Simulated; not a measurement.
# Sr_i (6-fold void) (+2) in a 56-atom cell of SrAl2S4 (Cccm)

One charge state (+2) of a self-interstitial in SrAl2S4 (Cccm), run in a cell of 56 host atoms with 1 Sr put in.

Calculated with an electronic-structure code; plane-wave PAW DFT, PBEsol and LDA; relaxation and single points of a defect supercell at fixed charge in a uniform background.

### Step 1. The structure

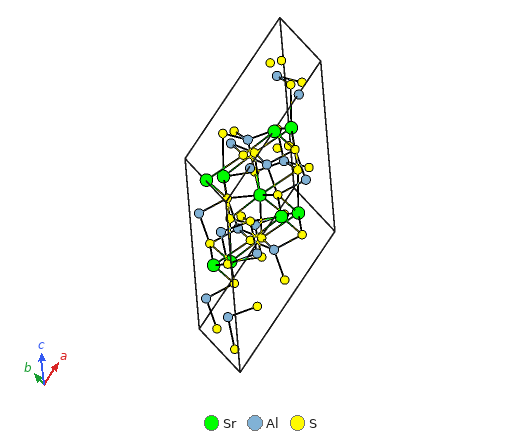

The cell as given, slightly off an axis (strontium green, aluminium light blue, sulfur yellow). Bonds to atoms that aren't drawn are left out.

The cell holds 57 atoms: 9 Sr, 16 Al and 32 S. Cell: a = 14.695 Å, b = 11.978 Å, c = 11.937 Å, α = 75.8°, β = 52.2°, γ = 52.0°. It derives from SrAl2S4 (space group Cccm). Nearest the centre at fractional (0.111, 0.111, 0.889): Sr57 at 0.00 Å, S30 at 2.94 Å, S27 at 2.94 Å, Sr3 at 2.97 Å, Sr2 at 2.97 Å, S46 at 3.04 Å, S45 at 3.04 Å, S44 at 3.21 Å. The cell carries charge +2.

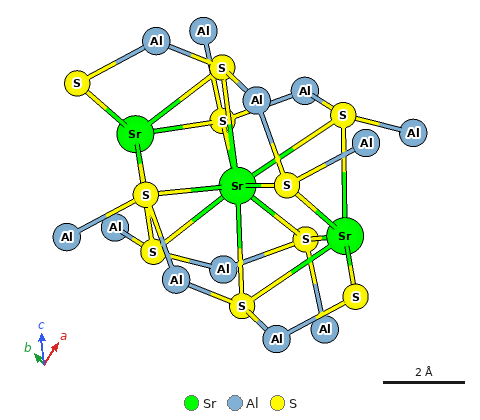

The atoms within 5 Å of the centre.

Known beforehand: the electronic dielectric constant, (5.15, 4.65, 4.64), and the static one, (9.32, 8.46, 7.92), from a response run on this crystal (DFPT, PBEsol) at that run's own cell.

The cell's shortest repeat is 11.8 Å.

### Step 2. Relaxation, PBEsol

Each atom starts 0.05 Å or so off its site in a random direction: a symmetric start keeps its symmetry, and would miss off-centre moves and Jahn–Teller distortions. Forces are taken at one point at (¼, ¼, ¼). The cell holds 2 electrons fewer than the neutral one, with a uniform background that keeps it neutral on the whole.

Input file qp2.relax/input.yaml:

```yaml
crystal:
  lattice:
    - [0.0, 10.36681709, 10.41477452]
    - [5.91708563, 0.0, 10.41477452]
    - [5.91708563, 10.36681709, 0.0]
  atoms:
    - { symbol: Sr, position: [0.375, 0.875, 0.125] }
    - { symbol: Sr, position: [0.375, 0.875, 0.625] }
    - { symbol: Sr, position: [0.875, 0.375, 0.125] }
    - { symbol: Sr, position: [0.875, 0.375, 0.625] }
    - { symbol: Sr, position: [0.125, 0.625, 0.375] }
    - { symbol: Sr, position: [0.125, 0.625, 0.875] }
    - { symbol: Sr, position: [0.625, 0.125, 0.375] }
    - { symbol: Sr, position: [0.625, 0.125, 0.875] }
    - { symbol: Al, position: [0.11860939, 0.88139061, 0.11981368] }
    - { symbol: Al, position: [0.11860939, 0.88139061, 0.61981368] }
    - { symbol: Al, position: [0.61860939, 0.38139061, 0.11981368] }
    - { symbol: Al, position: [0.61860939, 0.38139061, 0.61981368] }
    - { symbol: Al, position: [0.38139061, 0.61860939, 0.38018632] }
    - { symbol: Al, position: [0.38139061, 0.61860939, 0.88018632] }
    - { symbol: Al, position: [0.88139061, 0.11860939, 0.38018632] }
    - { symbol: Al, position: [0.88139061, 0.11860939, 0.88018632] }
    - { symbol: Al, position: [0.36981368, 0.13018632, 0.36860939] }
    - { symbol: Al, position: [0.36981368, 0.13018632, 0.86860939] }
    - { symbol: Al, position: [0.86981368, 0.63018632, 0.36860939] }
    - { symbol: Al, position: [0.86981368, 0.63018632, 0.86860939] }
    - { symbol: Al, position: [0.13018632, 0.36981368, 0.13139061] }
    - { symbol: Al, position: [0.13018632, 0.36981368, 0.63139061] }
    - { symbol: Al, position: [0.63018632, 0.86981368, 0.13139061] }
    - { symbol: Al, position: [0.63018632, 0.86981368, 0.63139061] }
    - { symbol: S, position: [0.32363615, 0.67636385, 0.09106717] }
    - { symbol: S, position: [0.32363615, 0.67636385, 0.59106717] }
    - { symbol: S, position: [0.82363615, 0.17636385, 0.09106717] }
    - { symbol: S, position: [0.82363615, 0.17636385, 0.59106717] }
    - { symbol: S, position: [0.17636385, 0.82363615, 0.40893283] }
    - { symbol: S, position: [0.17636385, 0.82363615, 0.90893283] }
    - { symbol: S, position: [0.67636385, 0.32363615, 0.40893283] }
    - { symbol: S, position: [0.67636385, 0.32363615, 0.90893283] }
    - { symbol: S, position: [0.34106717, 0.15893283, 0.07363615] }
    - { symbol: S, position: [0.34106717, 0.15893283, 0.57363615] }
    - { symbol: S, position: [0.84106717, 0.65893283, 0.07363615] }
    - { symbol: S, position: [0.84106717, 0.65893283, 0.57363615] }
    - { symbol: S, position: [0.15893283, 0.34106717, 0.42636385] }
    - { symbol: S, position: [0.15893283, 0.34106717, 0.92636385] }
    - { symbol: S, position: [0.65893283, 0.84106717, 0.42636385] }
    - { symbol: S, position: [0.65893283, 0.84106717, 0.92636385] }
    - { symbol: S, position: [0.41743096, 0.91743096, 0.33256904] }
    - { symbol: S, position: [0.41743096, 0.91743096, 0.83256904] }
    - { symbol: S, position: [0.91743096, 0.41743096, 0.33256904] }
    - { symbol: S, position: [0.91743096, 0.41743096, 0.83256904] }
    - { symbol: S, position: [0.08256904, 0.08256904, 0.16743096] }
    - { symbol: S, position: [0.08256904, 0.08256904, 0.66743096] }
    - { symbol: S, position: [0.58256904, 0.58256904, 0.16743096] }
    - { symbol: S, position: [0.58256904, 0.58256904, 0.66743096] }
    - { symbol: S, position: [0.08256904, 0.58256904, 0.16743096] }
    - { symbol: S, position: [0.08256904, 0.58256904, 0.66743096] }
    - { symbol: S, position: [0.58256904, 0.08256904, 0.16743096] }
    - { symbol: S, position: [0.58256904, 0.08256904, 0.66743096] }
    - { symbol: S, position: [0.41743096, 0.41743096, 0.33256904] }
    - { symbol: S, position: [0.41743096, 0.41743096, 0.83256904] }
    - { symbol: S, position: [0.91743096, 0.91743096, 0.33256904] }
    - { symbol: S, position: [0.91743096, 0.91743096, 0.83256904] }
    - { symbol: Sr, position: [0.110877, 0.110877, 0.889123] }
  host:
    repeats: [1, 1, 1]
    atoms:
      - { symbol: Sr, position: [0.375, 0.875, 0.125] }
      - { symbol: Sr, position: [0.375, 0.875, 0.625] }
      # ... 54 more atoms of the perfect host
total_charge: 2
basis:
  ecutwfc: 420
  xc_grid: 2
hamiltonian:
  xc: pbesol
kpoints:
  mp_grid: { grid: [1, 1, 1], shift: [0.25, 0.25, 0.25] }
scf:
  occupations: { method: fixed }
  max_iter: 60
output:
  forces: true
  charged_corrections:
    epsilon: [5.15, 4.65, 4.64]
    static_epsilon: [9.32, 8.46, 7.92]
    defect_position: [0.110877, 0.110877, 0.889123]
relax:
  f_tol: 0.02
  max_steps: 80
  random_displacement: { amplitude: 0.05, seed: 4941 }
checkpoint:
  write: "../qp2.relax.run"
  compress: false
  write_wavefunctions: true
  write_every: 100000
```

The run is started by

```sh
> dft run input.yaml --threads 4 --pin off --max-ram 7536MiB --backend cpu --events-out ev --progress --plain --runs-dir out
```

Numbers of over 12 decimals in the logs are rounded to 6 here.

The program printed:

```text
[... repeated set-up lines and file paths are left out, and long positions are rounded to six places ...]
Engine: dft, aarch64-unknown-linux-gnu
Pseudopotentials: kind: paw
Pseudopotential: Sr, paw, valence charge 10, recommended cutoff 420 eV (normal), Sr.paw
Pseudopotential: Al, paw, valence charge 3, recommended cutoff 420 eV (normal), Al.paw
Pseudopotential: S, paw, valence charge 6, recommended cutoff 420 eV (normal), S.paw
Functional definition: PBEsol
  exchange = pbesol_x
  correlation = pbesol_c
Crystal: 57 atoms, lattice volume = 1277.713 Å³
Basis set: ecut = 420 eV, 24919 PW (Γ), exchange–correlation on 200×162×160 points (8 copies of the dense FFT grid, shifted against one another)
Bands: 221, of which v1, the nominal top of the filled ones, is band 164 counted from 1 (163 counted from 0)
Symmetry: 1 space group operations
k-points: 1
Non-local potential: Sr, projectors of the file, l = 0: 3, l = 1: 2, l = 2: 2
Non-local potential: Al, projectors of the file, l = 0: 2, l = 1: 2, l = 2: 1
Non-local potential: S, projectors of the file, l = 0: 2, l = 1: 2, l = 2: 2
PAW form: soft (Blöchl's): semilocal exchange-correlation on the pseudo side does not see the compensation charge
PAW frozen core: Sr, regenerated for the run's functional, and the local potential with it (the file was generated under x = pbe(κ = 0.804, μ = 0.219515), c = pbe(β = 0.066725))
PAW frozen core: Al, regenerated for the run's functional, and the local potential with it (the file was generated under x = pbe(κ = 0.804, μ = 0.219515), c = pbe(β = 0.066725))
PAW frozen core: S, regenerated for the run's functional, and the local potential with it (the file was generated under x = pbe(κ = 0.804, μ = 0.219515), c = pbe(β = 0.066725))
PAW one-centre angular grid: Sr, 110 points (default); XC on 64 Gauss nodes
PAW one-centre angular grid: Al, 110 points (default); XC on 64 Gauss nodes
PAW one-centre angular grid: S, 110 points (default); XC on 64 Gauss nodes
Initial density: superposition of atomic densities (neutral atoms scaled as one to the charged cell's electrons: chi_scale 0, normalization atom), corrected by the library's trained network
Initial wavefunctions: pseudopotential atomic-orbital guess
Functional: x = pbesol(κ = 0.804, μ = 0.123457), c = pbesol(β = 0.046)
SCF iter   1: F=—  HF=-68235.283945 eV  |F-HF|=—  |Δ(HF+E_count)|=         —  Δρ=3.97e-3  dr2=4.31e-1  ethr=1.77e-3  ⟨swp⟩=8.0  Hψ=936  notcnv=0  defer=55
preconditioner: auto → Resta (q_TF=auto, 2.175 Å⁻¹)  ε∞=3.4  [insulator: Δε(μ)=2.720 eV  Ē_g=11.709 eV  n_scr=192 (ndim 8)  ℏωp=18.3 eV  f_vac=0.032  ε∞_Penn≈3.4]
SCF iter   2: F=—  HF=-68235.148790 eV  |F-HF|=—  |Δ(HF+E_count)|=   1.35e-1  Δρ=1.72e-3  dr2=8.98e-2  ethr=1.31e-4  ⟨swp⟩=3.0  Hψ=370  notcnv=0  defer=55
SCF iter   3: F=—  HF=-68235.121052 eV  |F-HF|=—  |Δ(HF+E_count)|=   2.77e-2  Δρ=5.03e-4  dr2=3.90e-3  ethr=2.74e-5  ⟨swp⟩=4.0  Hψ=337  notcnv=0  defer=55
SCF iter   4: F=—  HF=-68235.122101 eV  |F-HF|=—  |Δ(HF+E_count)|=   1.05e-3  Δρ=1.36e-4  dr2=4.92e-4  ethr=1.19e-6  ⟨swp⟩=3.0  Hψ=387  notcnv=0  defer=55
SCF iter   5: F=—  HF=-68235.122192 eV  |F-HF|=—  |Δ(HF+E_count)|=   9.12e-5  Δρ=4.35e-5  dr2=6.67e-5  ethr=1.50e-7  ⟨swp⟩=2.0  Hψ=265  notcnv=0  defer=55
SCF iter   6: F=—  HF=-68235.122232 eV  |F-HF|=—  |Δ(HF+E_count)|=   4.00e-5  Δρ=1.89e-5  dr2=1.24e-5  ethr=3.05e-9  ⟨swp⟩=5.0  Hψ=779  notcnv=0
SCF iter   7: F=-68235.122258 eV  HF=-68235.122255 eV  |F-HF|=2.51e-6  |Δ(HF+E_count)|=   2.33e-5  Δρ=8.56e-6  dr2=2.46e-6  ethr=3.05e-9  ⟨swp⟩=4.0  Hψ=691  notcnv=0
SCF 1 converged in 7 iterations: F = -68235.122258 eV  dr2 = 2.46e-6
  greatest PAW one-centre occupation: 0.986 electrons in one spin orbital (limit 2), on the Sr atom at site 5 (counted from 0), in its partial waves of l = 0
relax step   1: F+E_penalty+E_count = -68235.12225780 eV  Δ(F+E_penalty+E_count) = +0.000e0 eV  max|allowed force component| = 2.665e0 eV/Å  Δτ_max = 0.0000 Å  (7 SCF iters, dr2 threshold 1.00e-5 eV, accepted)
[... the SCF cycles and remarks between the steps are left out from here to the last step ...]
relax step   2: F+E_penalty+E_count = -68236.57359773 eV  Δ(F+E_penalty+E_count) = -1.451e0 eV  max|allowed force component| = 1.409e0 eV/Å  Δτ_max = 0.1987 Å  (6 SCF iters, dr2 threshold 1.00e-4 eV, accepted)
relax step   3: F+E_penalty+E_count = -68237.29441070 eV  Δ(F+E_penalty+E_count) = -7.208e-1 eV  max|allowed force component| = 7.500e-1 eV/Å  Δτ_max = 0.2000 Å  (5 SCF iters, dr2 threshold 1.00e-4 eV, accepted)
relax step   4: F+E_penalty+E_count = -68237.45255957 eV  Δ(F+E_penalty+E_count) = -1.581e-1 eV  max|allowed force component| = 5.210e-2 eV/Å  Δτ_max = 0.2000 Å  (6 SCF iters, dr2 threshold 1.00e-4 eV, accepted)
relax step   5: F+E_penalty+E_count = -68237.45256108 eV  Δ(F+E_penalty+E_count) = -1.516e-6 eV  max|allowed force component| = 5.206e-2 eV/Å  Δτ_max = 0.0000 Å  (4 SCF iters, accepted)
relax step   6: F+E_penalty+E_count = -68237.45725036 eV  Δ(F+E_penalty+E_count) = -4.689e-3 eV  max|allowed force component| = 2.055e-2 eV/Å  Δτ_max = 0.0128 Å  (6 SCF iters, accepted)
relax step   7: F+E_penalty+E_count = -68237.45663257 eV  Δ(F+E_penalty+E_count) = +6.178e-4 eV  max|allowed force component| = 3.662e-2 eV/Å  Δτ_max = 0.0150 Å  (6 SCF iters, rejected (line search))
SCF iter   1: F=—  HF=-68237.457532 eV  |F-HF|=—  |Δ(HF+E_count)|=         —  Δρ=3.62e-4  dr2=2.51e-3  ethr=7.96e-6  ⟨swp⟩=6.0  Hψ=533  notcnv=0  defer=55
SCF iter   2: F=—  HF=-68237.456948 eV  |F-HF|=—  |Δ(HF+E_count)|=   5.83e-4  Δρ=1.81e-4  dr2=4.59e-4  ethr=7.66e-7  ⟨swp⟩=3.0  Hψ=382  notcnv=0  defer=55
SCF iter   3: F=—  HF=-68237.456828 eV  |F-HF|=—  |Δ(HF+E_count)|=   1.20e-4  Δρ=4.02e-5  dr2=2.16e-5  ethr=1.40e-7  ⟨swp⟩=2.0  Hψ=290  notcnv=0  defer=54
SCF iter   4: F=—  HF=-68237.457931 eV  |F-HF|=—  |Δ(HF+E_count)|=   1.10e-3  Δρ=7.87e-6  dr2=1.68e-6  ethr=6.57e-9  ⟨swp⟩=2.0  Hψ=248  notcnv=0  defer=51
SCF iter   5: F=—  HF=-68237.457931 eV  |F-HF|=—  |Δ(HF+E_count)|=   1.54e-7  Δρ=3.01e-6  dr2=1.38e-7  ethr=5.13e-10  ⟨swp⟩=2.0  Hψ=324  notcnv=0  defer=51
SCF iter   6: F=-68237.457931 eV  HF=-68237.457931 eV  |F-HF|=7.07e-9  |Δ(HF+E_count)|=   1.11e-7  Δρ=7.87e-7  dr2=1.73e-8  ethr=3.05e-11  ⟨swp⟩=4.0  Hψ=708  notcnv=0
SCF 8 converged in 6 iterations: F = -68237.457931 eV  dr2 = 1.73e-8
relax step   8: F+E_penalty+E_count = -68237.45793130 eV  Δ(F+E_penalty+E_count) = -6.809e-4 eV  max|allowed force component| = 7.894e-3 eV/Å  Δτ_max = 0.0075 Å  (6 SCF iters, accepted)
NSCF: frozen V_eff on 1 k-points
the band table was solved once a step of the walk had ended and its energy, with any forces and stress, was formed, with the checks that follow a solve (1223 applications of the Hamiltonian). They found nothing against the state; [...]
SCF converged after 6 iterations
Free energy (F): -68237.457931 eV
Harris-Foulkes:  -68237.457931 eV  (|F-HF|=7.07e-9)
Internal energy: -68237.457931 eV  (E = F + TS)
E sigma→0 (E₀):  -68237.457931 eV
Fermi energy:    4.643469 eV
--- Per-component energies (eV) ---
  E_band       = -1005.539252
  E_kinetic    = 6008.898012
  E_local      = -10768.360965  (includes V_loc(G=0)·N_el)
  E_nonlocal   = 2901.917530
  E_hartree    = 3085.321845
  E_xc         = -5258.433162
  E_vxc        = -4725.713478  (∫ρ·V_xc dr)
  E_paw        = -49770.856293  (= ΣΔE_a)
  E_vpaw       = -592.924529  (= ΣTr[D̂ρ^β])
  E_aug_tail   = 0.000001  (compensation charges beyond the density's cutoff)
  E_ewald      = -14439.442629
  E_core_change = 3.497729  (= ΣΔE_core)
  E_smearing   = -0.000000  (= −TS)
  E_closure    = -0.000000  (closes the sum)
  E_deformation_potential = 25.419147  (in the stress; not in F)
  Σ components = -68237.457931   (vs F -68237.457931, Δ=0.00e0)
--- Forces (eV/Å), atoms counted from 1 ---
  atom   1  Sr    -0.00442615    -0.00207612    -0.00015064
  atom   2  Sr    -0.00155462     0.00218971     0.00001032
  atom   3  Sr     0.00086335    -0.00237023    -0.00124152
  [... 12 atoms left out ...]
  atom  16  Al     0.00252358    -0.00341150    -0.00786146
  [... 10 atoms left out ...]
  atom  27  S      0.00041612    -0.00002968     0.00189008
  [... 2 atoms left out ...]
  atom  30  S     -0.00141448     0.00048611     0.00217058
  [... 11 atoms left out ...]
  atom  42  S     -0.00103273    -0.00206601    -0.00101840
  [... 1 atom left out ...]
  atom  44  S      0.00132320     0.00265157    -0.00064433
  atom  45  S      0.00202697    -0.00301942     0.00260996
  atom  46  S     -0.00318946     0.00265106     0.00202912
  [... 10 atoms left out ...]
  atom  57  Sr     0.00351919     0.00018926    -0.00006755
  max |Σ_I F_I| component: 2.35e-5 eV/Å
--- Charged-cell corrections in eV (Makov–Payne, q = +2.000 e, ε = [9.320, 8.460, 7.920]) ---
  F (periodic)     = -68237.457931  (uncorrected; the corrections below are reported, never added to it)
  E_corr1          = +0.892876  (monopole, q²α_M/2ε̄L, of the cell on which ε is isotropic)
  F Makov-Payne    = -68236.565055  (F + E_corr1; no measured alignment; for a localised charge, not one spread in a band: unchecked)
  no potential alignment in this run, which stands beside a crystal: run the host's input off dft write-host-input, and read the two finished runs by dft place-levels (neither reads a slab, a wire or a sheet, whose cell leaves a vacuum)
--- Band table (eV) ---
  k-point 0: bands = ["-28.9561", "-28.9101", "-28.9018", "-28.6822", [... 213 left out ...] "10.9107", "10.9596", "11.0252", "11.0586"]
--- Relaxed structure (8 steps of the walk, 7 accepted, 0 SCFs on fresh bases) ---
  F+E_penalty+E_count = -68237.45793130 eV   max|allowed force component| = 7.894e-3 eV/Å
  atoms:
    - { symbol: Sr, position: [0.372486, 0.877689, 0.122595] }
    - { symbol: Sr, position: [0.422939, 0.827093, 0.575964] }
    - { symbol: Sr, position: [0.826342, 0.423778, 0.172697] }
    [... 12 atoms left out ...]
    - { symbol: Al, position: [0.877935, 0.118572, 0.880809] }
    [... 10 atoms left out ...]
    - { symbol: S, position: [0.828013, 0.182884, 0.085956] }
    [... 2 atoms left out ...]
    - { symbol: S, position: [0.182189, 0.828833, 0.901715] }
    [... 11 atoms left out ...]
    - { symbol: S, position: [0.413074, 0.922703, 0.826658] }
    [... 1 atom left out ...]
    - { symbol: S, position: [0.921315, 0.414481, 0.836630] }
    - { symbol: S, position: [0.076682, 0.087659, 0.162910] }
    - { symbol: S, position: [0.087169, 0.077133, 0.670950] }
    [... 10 atoms left out ...]
    - { symbol: Sr, position: [0.124766, 0.125548, 0.874113] }
```

Wall time 83 s (4 threads of Arm Neoverse V1, shared host); peak memory 1.9 GiB.

Step by step:

```
step  energy less that of the first step (eV)  largest force component (eV/Å)
   1                                   0.0000                          2.6651
   2                                  -1.4513                          1.4091
   3                                  -2.1722                          0.7500
   4                                  -2.3303                          0.0521
   5                                  -2.3303                          0.0521
   6                                  -2.3350                          0.0205
   7                                  -2.3344                          0.0366
   8                                  -2.3357                          0.0079
```

Relaxation step 7 was tried and not accepted.

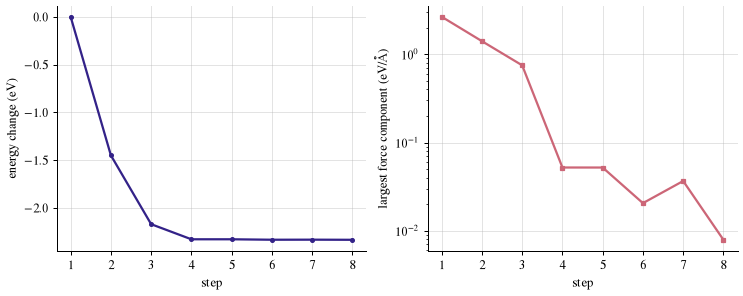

Energy and largest force along the relaxation.

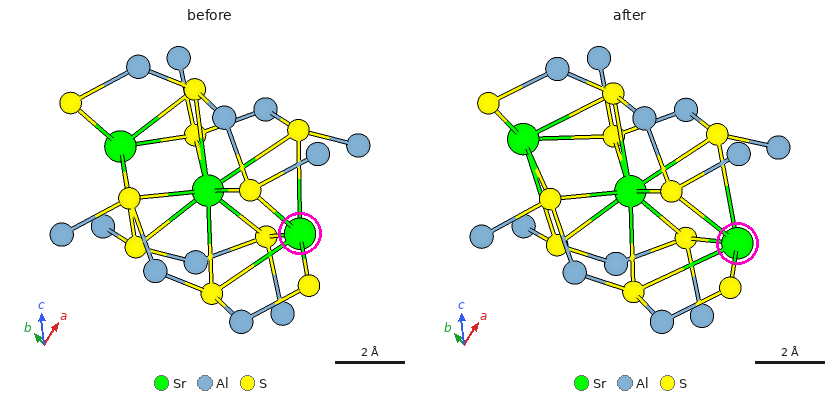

Before and after: the atoms that start within 5 Å of the centre. Sr2, which moves most, is ringed if it is among them.

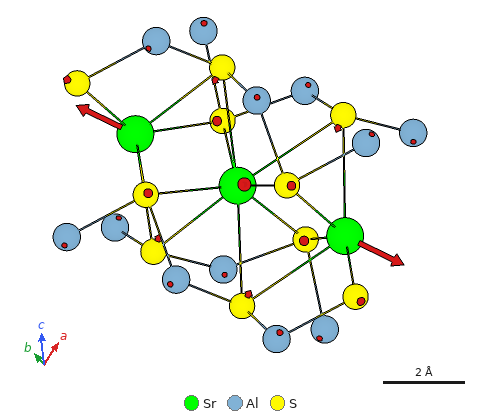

Displacements in the relaxation from the typed sites near the centre, exaggerated, the mean shift taken out; the longest in the cell stands for 0.57 Å.

The atoms that moved most (Å, from the sites as typed, ahead of the random displacement, the mean shift of all atoms taken out):

```
atom      dx      dy      dz  length
 Sr2  -0.573  -0.001  -0.007   0.573
 Sr3   0.572   0.000  -0.006   0.572
Sr57  -0.001  -0.001   0.290   0.290
 S38   0.017  -0.003  -0.121   0.122
 S34  -0.015   0.001  -0.118   0.119
 S30  -0.011  -0.004   0.108   0.108
 S27   0.009   0.003   0.107   0.107
 S45   0.004  -0.098  -0.015   0.099
```

The largest force component ends at 0.0079 eV/Å, within the tolerance of 0.02 eV/Å. The energy fell by 2.34 eV, counted from the randomly displaced start.

Neighbours of Sr57 at the end:

| atom | distance (Å) |
| --- | --- |
| S42 | 3.036 |
| S45 | 3.039 |
| S44 | 3.041 |
| S46 | 3.041 |
| S38 | 3.086 |
| S30 | 3.086 |
| S34 | 3.086 |
| S27 | 3.087 |

(Continued in part 2 of 2.)

[Logs are printed without paths, hosts, clocks, repeated set-up lines and the standing remarks that a program may print on its own settings, such as how far it seeks lower states.]

[Hosts, paths, dates, database ids (printed as entryN), source tags and the programs' standing remarks are cut or masked in the printed files.]

[A defect's name tells the site on which it was built; relaxed atoms can leave that site.]

[For some hosts the program warned that the k-mesh of the response run may be too coarse for force constants and the static dielectric constant; such warnings are not shown here.]
